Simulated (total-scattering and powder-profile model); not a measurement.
# Peak width and particle size: TiH₂

TiH₂ in the tetragonal space group P4/nmm, with a = 2.912 Å and c = 4.863 Å (computed by DFT). The scattering of X-rays by spheres cut from this crystal, 1.2, 1.6 and 2.4 nm across, was summed over all pairs of atoms (Debye's formula). The particles keep the crystal's positions; real surfaces would relax.

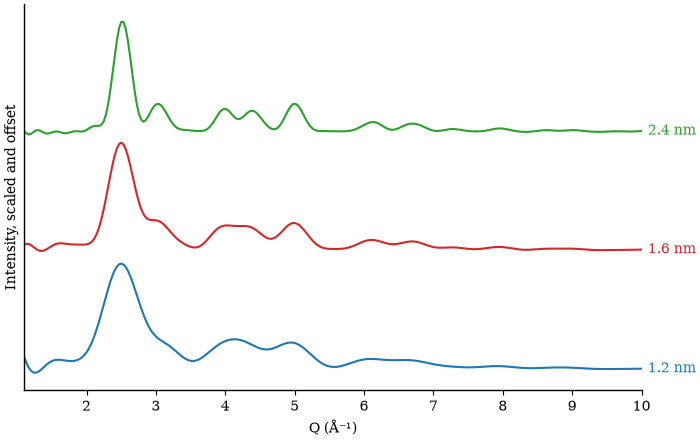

The strongest peak of the largest particle stands at 2.50 Å⁻¹. Its width at half height, counted from the valleys beside it, shrinks from 0.59 Å⁻¹ at 1.2 nm to 0.29 Å⁻¹ at 2.4 nm. A sphere of diameter D gives peaks about 7/D wide, 0.29 Å⁻¹ for 2.4 nm. The smallest particle has only 125 atoms, the largest 1058. With so few, the lines of the crystal become broad humps. Whether TiH₂ takes this structure at room conditions isn't tested here.
